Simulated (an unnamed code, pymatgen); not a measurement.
# Lattice constants of PbTe: measured and computed

Altaite (PbTe), cubic, space group Fm3̄m (No. 225), a = 6.454 Å, as measured (doi:10.1107/S0108270187091509). The cell and the atoms were relaxed at zero pressure with eight functionals in the unnamed code.

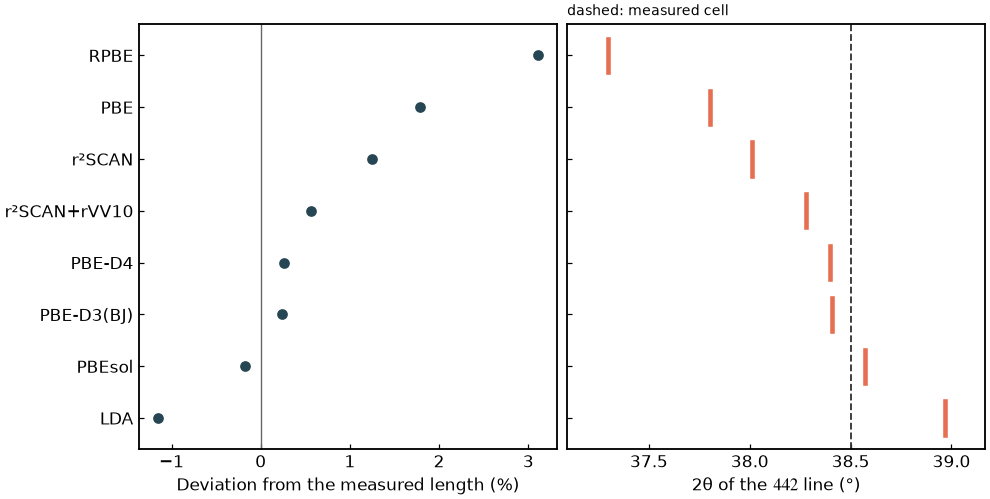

PBEsol comes closest to the measured volume (−0.5 %); LDA gives the smallest cell (−3.4 %) and RPBE the largest (+9.6 %). LDA, PBEsol and PBE follow in their usual order: LDA binds most strongly, PBE least. The dispersion correction in PBE-D3(BJ) makes the cell's volume 4.5 % smaller than with PBE alone. In a powder pattern that matters: with Mo Kα₁ radiation (0.7093 Å) the (442) line stands at 38.50° for the measured cell and between 37.30° and 38.97° for the computed ones, a smaller cell giving the larger angle. The computed cells leave out thermal expansion and zero-point motion, which usually make a real cell slightly larger; it was measured at 298 K.

```
  functional  a (Å)  volume (%)
    measured  6.454            
         LDA  6.380        −3.4
      PBEsol  6.442        −0.5
  PBE-D3(BJ)  6.469        +0.7
      PBE-D4  6.471        +0.8
r²SCAN+rVV10  6.490        +1.7
      r²SCAN  6.534        +3.8
         PBE  6.569        +5.4
        RPBE  6.655        +9.6
```

What the underlying runs cost (TePb), all on 3 threads of Intel Xeon at 2.80GHz (Skylake/Cascade Lake), shared host:

| program | run | level | atoms | k-mesh | cutoff | wall time |
| --- | --- | --- | --- | --- | --- | --- |
| pymatgen | X-ray powder pattern | – | – | – | – | 3.2 s |
| unnamed code | cell relaxation | PBE | 2 | 9×9×9 | 420 eV | 15 s |
| unnamed code | cell relaxation | LDA | 2 | 9×9×9 | 420 eV | 13 s |
| unnamed code | cell relaxation | PBEsol | 2 | 9×9×9 | 420 eV | 13 s |
| unnamed code | cell relaxation | PBE-D3(BJ) | 2 | 9×9×9 | 420 eV | 11 s |
| unnamed code | cell relaxation | PBE-D4 | 2 | 9×9×9 | 420 eV | 13 s |
| unnamed code | cell relaxation | RPBE | 2 | 9×9×9 | 420 eV | 18 s |
| unnamed code | cell relaxation | r2SCAN | 2 | 9×9×9 | 500 eV | 53 s |
| unnamed code | cell relaxation | r2SCAN+rVV10 | 2 | 9×9×9 | 500 eV | 78 s |
